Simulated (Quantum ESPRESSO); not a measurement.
# Which axis? Three views of RuP

RuP (space group Pnma, No. 62), with a = 5.490 Å, b = 3.109 Å and c = 6.151 Å. The picture shows the structure after relaxing cell and atoms with PBEsol in Quantum ESPRESSO.

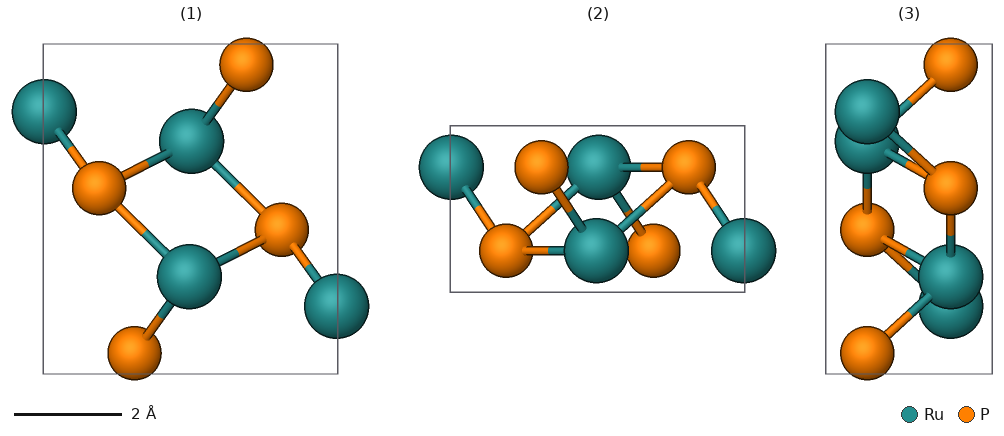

**Panel (1) looks down which axis?** Down b: its outline is spanned by a and c (5.49 by 6.15 Å), which the scale bar confirms.

**Panel (2) looks down which axis?** Down c: its outline is spanned by a and b (5.49 by 3.11 Å), which the scale bar confirms.

**Panel (3) looks down which axis?** Down a: its outline is spanned by b and c (3.11 by 6.15 Å), which the scale bar confirms.

The run (Quantum ESPRESSO's pw.x, cell relaxation, PBEsol, PRu, 8 atoms, k-mesh 6×12×6, cutoff 612.3 eV) took 32 min on 4 MPI ranks of Arm Neoverse V1, shared host.

[This study's Quantum ESPRESSO runs used version 7.5.]
